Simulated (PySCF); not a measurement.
# C2H3ClO (acetyl chloride): r2SCAN/cc-pVDZ

Aim: the vertical singlet–triplet gap of C2H3ClO (acetyl chloride) at r2SCAN/cc-pVDZ, from 2 runs. 

The calculation is run with PySCF 2.14.0.

1 further run of the same task is left out (set aside as unsound or not needed).

**The experiment to reproduce.**

From NIST CCCBDB, for the gas: dipole moment 2.72 D.

The results are compared with them further down.

**1. The system as given**

The species is C2H3ClO (7 atoms), meant as a singlet with charge 0. SMILES: `CC(=O)Cl`. The shape is that of a PBE0-D4/def2-TZVP optimisation.

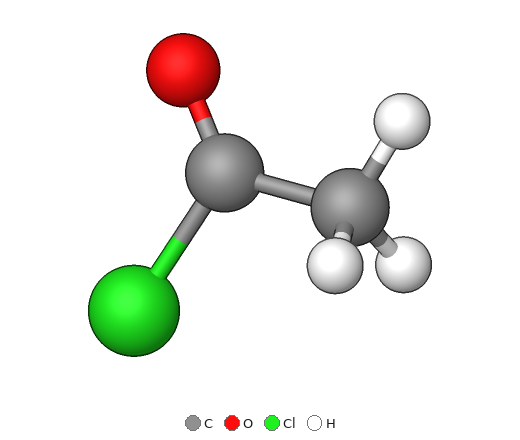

Viewed from a chosen angle; carbon grey, oxygen red, chlorine green, hydrogen white.

**2. A single-point energy at r2SCAN/cc-pVDZ**

Input file job.py:

```python
from pyscf import gto, dft

mol = gto.Mole()
mol.atom = [
    ('C', (0.144710, 0.666770, 0.108700)),
    ('C', (0.017280, -0.815930, 0.021550)),
    ('O', (0.681540, -1.630880, 0.555040)),
    ('Cl', (-1.337090, -1.306820, -1.047030)),
    ('H', (0.973300, 0.921250, 0.767410)),
    ('H', (-0.788440, 1.089970, 0.484050)),
    ('H', (0.308710, 1.075650, -0.889730)),
]
mol.max_memory = 1860
mol.spin = 0
mol.charge = 0
mol.verbose = 4
mol.basis = 'cc-pvdz'
mol.build()

mf = dft.RKS(mol)
mf.xc = 'r2scan'
mf.grids.level = 5
mf.conv_tol = 1e-10
mf.kernel()
if not mf.converged:
    mf = mf.newton().run(mf.mo_coeff, mf.mo_occ)

etot = mf.e_tot
print(f'total energy: {etot:.8f} hartree')
```

Run with:

```sh
$ OMP_NUM_THREADS=1 python job.py
```

Log:

```text
PySCF version 2.14.0

[INPUT] num. atoms = 7
[INPUT] num. electrons = 40
[INPUT] charge = 0
[INPUT] spin (= nelec alpha-beta = 2S) = 0
[INPUT] symmetry False subgroup None
[INPUT] Mole.unit = angstrom
[INPUT] Symbol           X                Y                Z      unit          X                Y                Z       unit  Magmom
[INPUT]  1 C      0.144710000000   0.666770000000   0.108700000000 AA    0.273462267486   1.260012688076   0.205413229740 Bohr   0.0
[INPUT]  2 C      0.017280000000  -0.815930000000   0.021550000000 AA    0.032654467432  -1.541884236816   0.040723597984 Bohr   0.0
[INPUT]  3 O      0.681540000000  -1.630880000000   0.555040000000 AA    1.287923942936  -3.081916542031   1.048873588179 Bohr   0.0
[INPUT]  4 Cl    -1.337090000000  -1.306820000000  -1.047030000000 AA   -2.526733903895  -2.469531894104  -1.978599944203 Bohr   0.0
[INPUT]  5 H      0.973300000000   0.921250000000   0.767410000000 AA    1.839270437039   1.740910192256   1.450194725252 Bohr   0.0
[INPUT]  6 H     -0.788440000000   1.089970000000   0.484050000000 AA   -1.489935665652   2.059744783992   0.914721930596 Bohr   0.0
[INPUT]  7 H      0.308710000000   1.075650000000  -0.889730000000 AA    0.583377351914   2.032683905888  -1.681346024809 Bohr   0.0

nuclear repulsion = 149.658224771017
number of shells = 29
number of NR pGTOs = 140
number of NR cGTOs = 75
basis = cc-pvdz
ecp = {}

******** <class 'pyscf.dft.rks.RKS'> ********
method = RKS
initial guess = minao
damping factor = 0
level_shift factor = 0
DIIS = <class 'pyscf.scf.diis.CDIIS'>
diis_start_cycle = 1
diis_space = 8
diis_damp = 0
SCF conv_tol = 1e-10
SCF conv_tol_grad = None
SCF max_cycles = 50
direct_scf = True
direct_scf_tol = 1e-13
XC library pyscf.dft.libxc version 7.0.0
    S. Lehtola, C. Steigemann, M. J.T. Oliveira, and M. A.L. Marques.,  SoftwareX 7, 1–5 (2018)
XC functionals = r2scan
    J. W. Furness, A. D. Kaplan, J. Ning, J. P. Perdew, and J. Sun.,  J. Phys. Chem. Lett. 11, 8208-8215 (2020)
    J. W. Furness, A. D. Kaplan, J. Ning, J. P. Perdew, and J. Sun.,  J. Phys. Chem. Lett. 11, 9248-9248 (2020)
    J. W. Furness, A. D. Kaplan, J. Ning, J. P. Perdew, and J. Sun.,  J. Phys. Chem. Lett. 11, 8208-8215 (2020)
    J. W. Furness, A. D. Kaplan, J. Ning, J. P. Perdew, and J. Sun.,  J. Phys. Chem. Lett. 11, 9248-9248 (2020)
radial grids:
    Treutler-Ahlrichs [JCP 102, 346 (1995); DOI:10.1063/1.469408] (M4) radial grids

becke partition: Becke, JCP 88, 2547 (1988); DOI:10.1063/1.454033
pruning grids: <function nwchem_prune>
grids dens level: 5
symmetrized grids: False
atomic radii adjust function: <function treutler_atomic_radii_adjust>
small_rho_cutoff = 0
Set gradient conv threshold to 1e-05
Initial guess from minao.
tot grids = 242608
init E= -613.712283270999
  HOMO = -0.344404133078277  LUMO = -0.0971969939395523  gap/eV = 6.72685
cycle= 1 E= -613.222821728937  delta_E= 0.489  |g|= 0.803  |ddm|= 2.51
  HOMO = -0.144119243860076  LUMO = 0.00434743540050799  gap/eV = 4.03998
cycle= 2 E= -612.263840925254  delta_E= 0.959  |g|= 2.26  |ddm|=  2.3
  HOMO = -0.247746811680679  LUMO = -0.0586151864487379  gap/eV = 5.14653
cycle= 3 E= -613.333224606023  delta_E= -1.07  |g|= 0.257  |ddm|=    2
  HOMO = -0.259158497493404  LUMO = -0.0523086832129254  gap/eV = 5.62867
cycle= 4 E= -613.34912522485  delta_E= -0.0159  |g|= 0.118  |ddm|= 0.396
  HOMO = -0.269238219364633  LUMO = -0.0684004672040359  gap/eV = 5.46507
cycle= 5 E= -613.352484514024  delta_E= -0.00336  |g|= 0.0378  |ddm|= 0.138
  HOMO = -0.264523138209223  LUMO = -0.0624413774789923  gap/eV = 5.49892
cycle= 6 E= -613.352844275503  delta_E= -0.00036  |g|= 0.00819  |ddm|= 0.0392
  HOMO = -0.264592707700046  LUMO = -0.0626034223390972  gap/eV = 5.49641
cycle= 7 E= -613.352862794551  delta_E= -1.85e-05  |g|= 0.00244  |ddm|= 0.0105
  HOMO = -0.264909080811526  LUMO = -0.0628019151804957  gap/eV = 5.49962
cycle= 8 E= -613.352864260566  delta_E= -1.47e-06  |g|= 0.00022  |ddm|= 0.00263
  HOMO = -0.264914295608741  LUMO = -0.0628094579843634  gap/eV = 5.49955
cycle= 9 E= -613.35286427284  delta_E= -1.23e-08  |g|= 4.86e-05  |ddm|= 0.000244
  HOMO = -0.264915264563823  LUMO = -0.0628084426418294  gap/eV = 5.49961
cycle= 10 E= -613.352864273408  delta_E= -5.68e-10  |g|= 9.63e-06  |ddm|= 5.12e-05
  HOMO = -0.26491515985188  LUMO = -0.0628083546170224  gap/eV = 5.49961
cycle= 11 E= -613.352864273432  delta_E= -2.4e-11  |g|= 1.5e-06  |ddm|= 1.26e-05
  HOMO = -0.2649151928507  LUMO = -0.062808426134787  gap/eV = 5.49961
Extra cycle  E= -613.352864273434  delta_E= -1.25e-12  |g|= 1.51e-06  |ddm|= 3.38e-06
converged SCF energy = -613.352864273434
total energy: -613.35286427 hartree
```

Run time: 34 s. Hardware: 1 thread of Arm Neoverse V1, shared host; peak memory 0.42 GiB.

**3. The triplet**

Input file run.py:

```python
from pyscf import gto, dft

mol = gto.M(
    atom='''
C      0.144710     0.666770     0.108700
C      0.017280    -0.815930     0.021550
O      0.681540    -1.630880     0.555040
Cl    -1.337090    -1.306820    -1.047030
H      0.973300     0.921250     0.767410
H     -0.788440     1.089970     0.484050
H      0.308710     1.075650    -0.889730
''',
    charge=0,
    basis='cc-pvdz',
    max_memory=1860,
    verbose=3,
    spin=2,
)

calc0 = dft.UKS(mol, xc='r2scan')
calc0.conv_tol = 1e-10
calc0.grids.level = 5
calc0.kernel()
if not calc0.converged:
    calc0 = calc0.newton().run(calc0.mo_coeff, calc0.mo_occ)

etot = calc0.e_tot
print('E(%s) = %.9f' % ('R2SCAN', etot))
```

Run with:

```sh
$ OMP_NUM_THREADS=1 python run.py
```

Log:

```text
WARN: HOMO -0.0971969939395527 >= LUMO -0.344404133078277

WARN: HOMO 0.0748710423858778 >= LUMO -0.0560798013768093

WARN: HOMO -0.0278387379304936 >= LUMO -0.209106170307198

WARN: HOMO -0.0853098288859644 >= LUMO -0.230936772575764

WARN: HOMO -0.0764297753320906 >= LUMO -0.230626144814569

WARN: HOMO -0.0975642867011102 >= LUMO -0.238119623340254

WARN: HOMO -0.0932528075559764 >= LUMO -0.235099559738457

WARN: HOMO -0.0952038289386281 >= LUMO -0.235502908864859

WARN: HOMO -0.0950105675820807 >= LUMO -0.2352135670407

WARN: HOMO -0.0950916567117837 >= LUMO -0.235244556493747

WARN: HOMO -0.0950861910763079 >= LUMO -0.235227272032567

WARN: HOMO -0.0950893389549288 >= LUMO -0.235229365602958

WARN: HOMO -0.0950883433395235 >= LUMO -0.235227967909883

WARN: HOMO -0.0950893195888312 >= LUMO -0.235229110476478

converged SCF energy = -613.180992824778  <S^2> = 2.0087721  2S+1 = 3.0058424
E(R2SCAN) = -613.180992825
```

Run time: 62 s. Hardware: 1 thread of Arm Neoverse V1, shared host; peak memory 0.46 GiB.

**4. Results**

At r2SCAN/cc-pVDZ:

```
                                        quantity          value
                           singlet: total energy  -613.35286 Eh
                          singlet: dipole moment         2.75 D
                            singlet: HOMO energy       -7.21 eV
                            singlet: LUMO energy       -1.71 eV
                          singlet: HOMO–LUMO gap        5.50 eV
                           triplet: total energy  -613.18099 Eh
                          triplet: dipole moment         1.76 D
     triplet: HOMO energy (highest over α and β)       -2.59 eV
                                   triplet: ⟨S²⟩          2.009
vertical energy of the triplet above the singlet       4.677 eV
```

At this shape the triplet lies 4.68 eV (108 kcal/mol) above the singlet. At r2SCAN/cc-pVDZ: The measured dipole moment is 2.72 D (NIST CCCBDB); the computed value is 0.03 D (1.0 %) too high. Mulliken charges (triplet) run from -0.17 on C2 to +0.07 on H6; they depend strongly on the basis.
